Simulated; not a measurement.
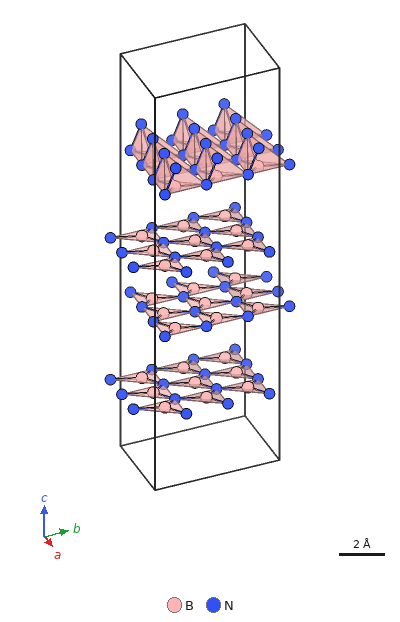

Figure 1. The structure as given in the input (polyhedral view of the 3 × 3 repeat of the cell, with the vacuum cut short, seen slightly off an axis; polyhedra are completed across the faces of the cell). An atom can appear more than once, as a periodic image.

## Geometry relaxation of B4N5 (part 1 of 3)

B4N5 (slab, 9 atoms in the cell), computed with DFT PBE+D3(BJ), scalar-relativistic, plane waves, PAW, spin-polarised.

The structure derives from an entry of the Crystallography Open Database. The input holds or restrains some coordinates. Forces given for the steps count only the free coordinates. It belongs to a series of runs on one base structure; here: N put at a bridge N-B site.

### Input
```yaml
crystal:
  lattice:
    - [2.5064381127, 0.0, 0.0]
    - [-1.2532190563, 2.1706390786, 0.0]
    - [0.0, 0.0, 28.925271178]
  atoms:
    - { symbol: B, position: [0.6666666667, 0.3333333333, 0.2938606849] }
    - { symbol: "N", position: [0.3333333333, 0.6666666667, 0.2938606849] }
    - { symbol: B, position: [0.3333333333, 0.6666666667, 0.4082389981] }
    - { symbol: "N", position: [0.6666666667, 0.3333333333, 0.4082389981] }
    - { symbol: B, position: [0.6666666667, 0.3333333333, 0.5226173113] }
    - { symbol: "N", position: [0.3333333333, 0.6666666667, 0.5226173113] }
    - { symbol: B, position: [0.3333333333, 0.6666666667, 0.6369956245] }
    - { symbol: "N", position: [0.6666666667, 0.3333333333, 0.6369956245] }
    - { symbol: "N", position: [0.0, 0.5, 0.684704771], spin: 3.0 }
basis:
  ecutwfc: 420
kpoints:
  mp_grid: { grid: [12, 12, 1] }
hamiltonian:
  xc: pbe
  dispersion: d3bj
scf:
  occupations: { method: gaussian, width: 0.05 }
output:
  forces: true
  eigenvalues: true
  populations: true
  write_density: true
  write_potential: true
  elf: true
  volumetric_format: npy
magnetization:
  spin_polarized: true
relax:
  adjacent_minimum: "off"
  f_tol: 0.03
  max_steps: 70
  constraints: [{ sites: [0, 1, 2, 3] }]
efield:
  axis: 3
  dipole_correction: true
  ramp_width: 0.04
```

Command:
```bash
dft run input.yaml --threads 2 --pin off --max-ram 5120MiB --backend cpu --events-out ev --progress --plain --runs-dir out
```

### The program's output
```
Engine: dft, aarch64-unknown-linux-gnu
Pseudopotentials: kind: paw
Pseudopotential: B, paw, valence charge 3, recommended cutoff 420 eV (normal), B.paw
Pseudopotential: N, paw, valence charge 5, recommended cutoff 420 eV (normal), N.paw
Functional definition: PBE
  parameter kappa = 0.804
  parameter beta = 0.06672455060314922
  exchange = pbe_x(kappa = kappa, mu = beta*pi^2/3)
  correlation = pbe_c(beta = beta)
Crystal: 9 atoms, lattice volume = 157.370 Å³
Basis set: ecut = 420 eV, 3091 PW (Γ), exchange–correlation on 36×36×400 points (8 copies of the dense FFT grid, shifted against one another)
Bands: 29, of which v1, the nominal top of the filled ones, is band 19 counted from 1 (18 counted from 0)
Symmetry: 2 space group operations
k-points: 43 of 144 (time reversal used)
Non-local potential: B, projectors of the file, l = 0: 2, l = 1: 2, l = 2: 1
Non-local potential: N, projectors of the file, l = 0: 2, l = 1: 2, l = 2: 1
PAW form: soft (Blöchl's): semilocal exchange-correlation on the pseudo side does not see the compensation charge
PAW one-centre angular grid: B, 110 points (default); XC on 64 Gauss nodes
PAW one-centre angular grid: N, 110 points (default); XC on 64 Gauss nodes
Starting moments: Σ|m| = 3 μB on 1 of 9 sites
Initial wavefunctions: pseudopotential atomic-orbital guess
Functional: x = pbe(κ = 0.804, μ = 0.2195149727645171), c = pbe(β = 0.06672455060314922)
SCF iter   1: F=—  HF=-2554.327655 eV  |F-HF|=—  |Δ(HF+E_count)|=         —  Δρ=6.73e-2 (↑6.41e-2 ↓6.73e-2)  dr2=1.84e1  dr2_m=1.77e0  M=1.000 μB ∫|m|=1.313 μB  β_m=0.30  ethr=3.10e-3  p=-0.000 e·Å  D=-5.28e-8 V/Å  ΔV_dip=0.00 eV  dr2_dipole=3.85e-2  V_vac-E_F(+/−)=7.70/7.70 eV  ⟨swp⟩=8.8  Hψ=14699  notcnv=0  defer=21
efield: sawtooth ramp at fractional position 0.9693 (placed from the atoms, in the widest stretch of the axis that holds none; the zero of the levels goes with the place), width 0.0400; the density the first Hamiltonian is built on has a dipole p = -0.000 e·Å; the dipole correction subtracts the counter field D = -5.28e-8 V/Å, which shifts the + side's vacuum level by +0.00 eV against the − side's; the planar-averaged density in the ramp window peaks in size at 3.0e-7 e/Å³
preconditioner: auto → LDOS  [metal: Δε(μ)=0.025 eV  Ē_g=17.119 eV  σ=0.050 eV  W_gap=0.26  n_scr=18 (ndim 8)  ℏωp=18.0 eV  f_vac=0.489  D(μ)=0.77/eV (n_scr^D=8)]
spin=Collinear: LDOS preconditioning applied to the charge; magnetization (m = ρ↑ − ρ↓) channel mixes plain (no charge-response kernel on spin).
SCF iter   2: F=—  HF=-2549.653269 eV  |F-HF|=—  |Δ(HF+E_count)|=    4.67e0  Δρ=3.73e-2 (↑3.53e-2 ↓3.73e-2)  dr2=3.20e0  dr2_m=9.49e-1  M=1.000 μB ∫|m|=1.250 μB  β_m=0.30  ethr=3.10e-3  p=-0.088 e·Å  D=-1.02e-1 V/Å  ΔV_dip=2.94 eV  dr2_dipole=5.08e-4  V_vac-E_F(+/−)=7.76/4.82 eV  ⟨swp⟩=3.4  Hψ=5917  notcnv=0  defer=458  κ⁻¹=1.0e0(r=1)
SCF iter   3: F=—  HF=-2549.052087 eV  |F-HF|=—  |Δ(HF+E_count)|=   6.01e-1  Δρ=2.39e-2 (↑2.27e-2 ↓2.39e-2)  dr2=6.24e-1  dr2_m=5.17e-1  M=0.998 μB ∫|m|=1.192 μB  β_m=0.30  ethr=3.10e-3  p=-0.129 e·Å  D=-1.48e-1 V/Å  ΔV_dip=4.28 eV  dr2_dipole=9.13e-4  V_vac-E_F(+/−)=7.59/3.31 eV  ⟨swp⟩=3.3  Hψ=4702  notcnv=0  defer=454  κ⁻¹=3.0e-2(r=2)
SCF iter   4: F=—  HF=-2549.088646 eV  |F-HF|=—  |Δ(HF+E_count)|=   3.66e-2  Δρ=1.63e-2 (↑1.55e-2 ↓1.63e-2)  dr2=3.06e-2  dr2_m=3.48e-1  M=0.906 μB ∫|m|=1.067 μB  β_m=0.30  ethr=1.69e-3  p=-0.137 e·Å  D=-1.57e-1 V/Å  ΔV_dip=4.55 eV  dr2_dipole=3.70e-6  V_vac-E_F(+/−)=7.22/2.67 eV  ⟨swp⟩=3.9  Hψ=4963  notcnv=0  defer=443  κ⁻¹=7.3e-4(r=3)
SCF iter   5: F=—  HF=-2549.209406 eV  |F-HF|=—  |Δ(HF+E_count)|=   1.21e-1  Δρ=1.37e-2 (↑1.37e-2 ↓1.37e-2)  dr2=9.25e-3  dr2_m=2.64e-1  M=0.795 μB ∫|m|=0.933 μB  β_m=0.30  ethr=8.27e-5  p=-0.134 e·Å  D=-1.54e-1 V/Å  ΔV_dip=4.47 eV  dr2_dipole=3.66e-6  V_vac-E_F(+/−)=7.18/2.71 eV  ⟨swp⟩=2.3  Hψ=4307  notcnv=0  defer=440  κ⁻¹=3.1e-4(r=4)
SCF iter   6: F=—  HF=-2549.298381 eV  |F-HF|=—  |Δ(HF+E_count)|=   8.90e-2  Δρ=1.36e-2 (↑1.36e-2 ↓1.25e-2)  dr2=7.23e-3  dr2_m=2.40e-1  M=0.649 μB ∫|m|=0.777 μB  β_m=0.30  ethr=2.50e-5  p=-0.136 e·Å  D=-1.56e-1 V/Å  ΔV_dip=4.51 eV  dr2_dipole=7.72e-5  V_vac-E_F(+/−)=7.19/2.68 eV  ⟨swp⟩=2.1  Hψ=4305  notcnv=0  defer=440  κ⁻¹=3.9e-5(r=5)
SCF iter   7: F=—  HF=-2549.376693 eV  |F-HF|=—  |Δ(HF+E_count)|=   7.83e-2  Δρ=1.31e-2 (↑1.31e-2 ↓1.12e-2)  dr2=2.45e-2  dr2_m=1.97e-1  M=0.545 μB ∫|m|=0.663 μB  β_m=0.30  ethr=1.95e-5  p=-0.135 e·Å  D=-1.56e-1 V/Å  ΔV_dip=4.50 eV  dr2_dipole=1.27e-4  V_vac-E_F(+/−)=7.20/2.69 eV  ⟨swp⟩=2.1  Hψ=4192  notcnv=0  defer=440  κ⁻¹=2.2e-5(r=6)
SCF iter   8: F=—  HF=-2549.430509 eV  |F-HF|=—  |Δ(HF+E_count)|=   5.38e-2  Δρ=1.10e-2 (↑1.10e-2 ↓9.09e-3)  dr2=1.82e-2  dr2_m=1.34e-1  M=0.501 μB ∫|m|=0.598 μB  β_m=0.30  ethr=1.95e-5  p=-0.135 e·Å  D=-1.55e-1 V/Å  ΔV_dip=4.48 eV  dr2_dipole=5.95e-5  V_vac-E_F(+/−)=7.22/2.74 eV  ⟨swp⟩=2.2  Hψ=4163  notcnv=0  defer=442  κ⁻¹=1.6e-5(r=7)
SCF iter   9: F=—  HF=-2549.464437 eV  |F-HF|=—  |Δ(HF+E_count)|=   3.39e-2  Δρ=8.24e-3 (↑8.24e-3 ↓6.80e-3)  dr2=1.02e-2  dr2_m=7.50e-2  M=0.500 μB ∫|m|=0.575 μB  β_m=0.30  ethr=1.95e-5  p=-0.135 e·Å  D=-1.55e-1 V/Å  ΔV_dip=4.49 eV  dr2_dipole=3.77e-5  V_vac-E_F(+/−)=7.34/2.84 eV  ⟨swp⟩=2.0  Hψ=3374  notcnv=0  defer=442  κ⁻¹=1.1e-6(r=8)
SCF iter  10: F=—  HF=-2549.484423 eV  |F-HF|=—  |Δ(HF+E_count)|=   2.00e-2  Δρ=7.31e-3 (↑7.31e-3 ↓5.86e-3)  dr2=7.24e-3  dr2_m=5.82e-2  M=0.455 μB ∫|m|=0.519 μB  β_m=0.86  ethr=1.95e-5  p=-0.135 e·Å  D=-1.56e-1 V/Å  ΔV_dip=4.51 eV  dr2_dipole=2.86e-5  V_vac-E_F(+/−)=7.37/2.86 eV  ⟨swp⟩=2.0  Hψ=2947  notcnv=0  defer=442
Mixer restart at iter 10: flushing history
spin-set hold released at iteration 10 (site moments contracting): the magnetisation degrees of freedom join the quasi-Newton model from the next iteration; the mixer history was flushed
SCF iter  11: F=—  HF=-2549.529776 eV  |F-HF|=—  |Δ(HF+E_count)|=   4.54e-2  Δρ=7.61e-3 (↑7.61e-3 ↓5.02e-3)  dr2=9.79e-3  dr2_m=5.36e-2  M=0.263 μB ∫|m|=0.314 μB  β_m=0.65  ethr=1.95e-5  p=-0.136 e·Å  D=-1.57e-1 V/Å  ΔV_dip=4.54 eV  dr2_dipole=9.37e-5  V_vac-E_F(+/−)=7.43/2.90 eV  ⟨swp⟩=2.3  Hψ=4412  notcnv=0  defer=441
density mixer auto → msr1: a metal under ldos (density of states about μ 0.30 of a free-electron gas's, 18 screened modes)
SCF iter  12: F=—  HF=-2549.551082 eV  |F-HF|=—  |Δ(HF+E_count)|=   2.13e-2  Δρ=5.92e-3 (↑5.92e-3 ↓4.33e-3)  dr2=3.81e-3  dr2_m=3.71e-2  M=0.247 μB ∫|m|=0.287 μB  β_m=0.53  ethr=1.95e-5  p=-0.137 e·Å  D=-1.58e-1 V/Å  ΔV_dip=4.56 eV  dr2_dipole=9.37e-5  V_vac-E_F(+/−)=7.51/2.95 eV  ⟨swp⟩=2.1  Hψ=3943  notcnv=0  defer=441
SCF iter  13: F=—  HF=-2549.586371 eV  |F-HF|=—  |Δ(HF+E_count)|=   3.53e-2  Δρ=1.17e-3 (↑8.10e-4 ↓1.17e-3)  dr2=3.55e-3  dr2_m=9.69e-4  M=0.101 μB ∫|m|=0.108 μB  β_m=0.61  ethr=1.03e-5  p=-0.133 e·Å  D=-1.53e-1 V/Å  ΔV_dip=4.43 eV  dr2_dipole=2.81e-4  V_vac-E_F(+/−)=7.56/3.13 eV  ⟨swp⟩=3.3  Hψ=5307  notcnv=0  defer=441
SCF iter  14: F=—  HF=-2549.586443 eV  |F-HF|=—  |Δ(HF+E_count)|=   7.27e-5  Δρ=8.63e-4 (↑6.23e-4 ↓8.63e-4)  dr2=7.02e-4  dr2_m=6.90e-4  M=-0.029 μB ∫|m|=0.042 μB  β_m=0.62  ethr=9.61e-6  p=-0.139 e·Å  D=-1.60e-1 V/Å  ΔV_dip=4.62 eV  dr2_dipole=6.38e-5  V_vac-E_F(+/−)=7.58/2.96 eV  ⟨swp⟩=2.2  Hψ=4871  notcnv=0  defer=441
SCF iter  15: F=—  HF=-2549.586942 eV  |F-HF|=—  |Δ(HF+E_count)|=   4.99e-4  Δρ=7.07e-4 (↑6.15e-4 ↓7.07e-4)  dr2=1.39e-4  dr2_m=5.62e-4  M=-0.059 μB ∫|m|=0.063 μB  β_m=0.81  ethr=1.90e-6  p=-0.137 e·Å  D=-1.58e-1 V/Å  ΔV_dip=4.56 eV  dr2_dipole=1.23e-6  V_vac-E_F(+/−)=7.58/3.02 eV  ⟨swp⟩=2.1  Hψ=3907  notcnv=0  defer=440
SCF iter  16: F=—  HF=-2549.588267 eV  |F-HF|=—  |Δ(HF+E_count)|=   1.32e-3  Δρ=1.62e-3 (↑1.62e-3 ↓6.02e-4)  dr2=1.38e-3  dr2_m=1.18e-3  M=-0.133 μB ∫|m|=0.136 μB  β_m=0.90  ethr=3.74e-7  p=-0.138 e·Å  D=-1.58e-1 V/Å  ΔV_dip=4.58 eV  dr2_dipole=1.46e-7  V_vac-E_F(+/−)=7.60/3.02 eV  ⟨swp⟩=3.1  Hψ=5092  notcnv=0  defer=440  recentre
SCF iter  17: F=—  HF=-2549.588544 eV  |F-HF|=—  |Δ(HF+E_count)|=   2.78e-4  Δρ=1.83e-3 (↑1.83e-3 ↓5.18e-4)  dr2=2.08e-3  dr2_m=1.29e-3  M=-0.141 μB ∫|m|=0.144 μB  β_m=0.73  ethr=3.74e-7  p=-0.139 e·Å  D=-1.60e-1 V/Å  ΔV_dip=4.62 eV  dr2_dipole=1.68e-5  V_vac-E_F(+/−)=7.60/2.98 eV  ⟨swp⟩=2.0  Hψ=3740  notcnv=0  defer=440
SCF iter  18: F=-2549.588823 eV  HF=-2549.588192 eV  |F-HF|=6.32e-4  |Δ(HF+E_count)|=   3.53e-4  Δρ=1.10e-3 (↑1.10e-3 ↓7.24e-4)  dr2=3.43e-4  dr2_m=1.15e-3  M=-0.165 μB ∫|m|=0.174 μB  β_m=0.89  ethr=3.74e-7  p=-0.136 e·Å  D=-1.56e-1 V/Å  ΔV_dip=4.51 eV  dr2_dipole=2.91e-5  V_vac-E_F(+/−)=7.60/3.09 eV  ⟨swp⟩=3.1  Hψ=5252  notcnv=0  defer=440
SCF iter  19: F=-2549.589146 eV  HF=-2549.589195 eV  |F-HF|=4.88e-5  |Δ(HF+E_count)|=   1.00e-3  Δρ=3.40e-4 (↑3.40e-4 ↓2.41e-4)  dr2=1.55e-4  dr2_m=1.10e-4  M=-0.150 μB ∫|m|=0.155 μB  β_m=0.78  ethr=3.74e-7  p=-0.138 e·Å  D=-1.59e-1 V/Å  ΔV_dip=4.59 eV  dr2_dipole=2.70e-6  V_vac-E_F(+/−)=7.59/3.00 eV  ⟨swp⟩=3.0  Hψ=5435  notcnv=0  defer=439
SCF iter  20: F=-2549.589255 eV  HF=-2549.589232 eV  |F-HF|=2.26e-5  |Δ(HF+E_count)|=   3.72e-5  Δρ=2.98e-4 (↑2.98e-4 ↓9.32e-5)  dr2=3.48e-5  dr2_m=5.12e-5  M=-0.152 μB ∫|m|=0.158 μB  β_m=0.84  ethr=3.74e-7  p=-0.137 e·Å  D=-1.57e-1 V/Å  ΔV_dip=4.55 eV  dr2_dipole=2.83e-7  V_vac-E_F(+/−)=7.59/3.04 eV  ⟨swp⟩=2.1  Hψ=3254  notcnv=0  defer=439
SCF iter  21: F=-2549.589258 eV  HF=-2549.589251 eV  |F-HF|=6.99e-6  |Δ(HF+E_count)|=   1.86e-5  Δρ=1.66e-4 (↑1.66e-4 ↓1.06e-4)  dr2=1.30e-5  dr2_m=2.17e-5  M=-0.156 μB ∫|m|=0.163 μB  β_m=0.70  ethr=6.08e-8  p=-0.137 e·Å  D=-1.58e-1 V/Å  ΔV_dip=4.56 eV  dr2_dipole=6.79e-7  V_vac-E_F(+/−)=7.58/3.02 eV  ⟨swp⟩=27.4  Hψ=32020  notcnv=0
SCF iter  22: F=-2549.589271 eV  HF=-2549.589271 eV  |F-HF|=1.69e-7  |Δ(HF+E_count)|=   2.02e-5  Δρ=2.16e-5 (↑2.16e-5 ↓1.06e-5)  dr2=6.76e-7  dr2_m=1.97e-7  M=-0.153 μB ∫|m|=0.159 μB  β_m=0.66  ethr=3.50e-8  p=-0.137 e·Å  D=-1.57e-1 V/Å  ΔV_dip=4.55 eV  dr2_dipole=3.45e-9  V_vac-E_F(+/−)=7.58/3.03 eV  ⟨swp⟩=17.4  Hψ=23155  notcnv=0
SCF iter  23: F=-2549.589271 eV  HF=-2549.589271 eV  |F-HF|=2.76e-7  |Δ(HF+E_count)|=   1.59e-7  Δρ=1.20e-5 (↑1.20e-5 ↓9.16e-6)  dr2=1.06e-7  dr2_m=1.35e-7  M=-0.152 μB ∫|m|=0.159 μB  β_m=0.59  ethr=1.83e-9  p=-0.137 e·Å  D=-1.57e-1 V/Å  ΔV_dip=4.55 eV  dr2_dipole=4.85e-9  V_vac-E_F(+/−)=7.58/3.03 eV  ⟨swp⟩=14.3  Hψ=19817  notcnv=0
SCF iter  24: F=-2549.589272 eV  HF=-2549.589271 eV  |F-HF|=7.59e-8  |Δ(HF+E_count)|=   3.01e-7  Δρ=2.10e-6 (↑2.10e-6 ↓1.42e-6)  dr2=4.49e-9  dr2_m=2.62e-9  M=-0.152 μB ∫|m|=0.159 μB  ethr=2.86e-10  p=-0.137 e·Å  D=-1.57e-1 V/Å  ΔV_dip=4.55 eV  dr2_dipole=1.64e-10  V_vac-E_F(+/−)=7.58/3.03 eV  ⟨swp⟩=13.6  Hψ=18338  notcnv=0
at 1 of the mixer's solves, the last at iteration 17, it left a direction of its history that read negative out of its fit and stepped the other way along it
SCF 1 converged in 24 iterations: F = -2549.589272 eV  dr2 = 4.49e-9
  greatest PAW one-centre occupation: 0.857 electrons in one spin orbital (limit 2), on the N atom at site 8 (counted from 0), in its partial waves of l = 0
relax step   1: F+E_penalty+E_count = -2549.58927156 eV  Δ(F+E_penalty+E_count) = +0.000e0 eV  max|allowed force component| = 2.461e0 eV/Å  Δτ_max = 0.0000 Å  (24 SCF iters, dr2 threshold 2.25e-5 eV, accepted)
Initial density: handed on by an earlier stage of this run
Starting moments: Σ|m| = 3 μB on 1 of 9 sites; this step starts from the density that it was given
Initial wavefunctions: those handed on with the density
iter 1 solved again at ethr=5.96e-4 eV; its pass at ethr=3.10e-3 eV (dr2=2.21e-1 eV) is discarded
```

The PBE+D3(BJ) relaxation behind this (9 atoms in its input) needed 5.2 min of wall time on 2 threads of Arm Neoverse V1, with a peak memory of 0.61 GiB. The host was shared with other jobs. The program was a development build.
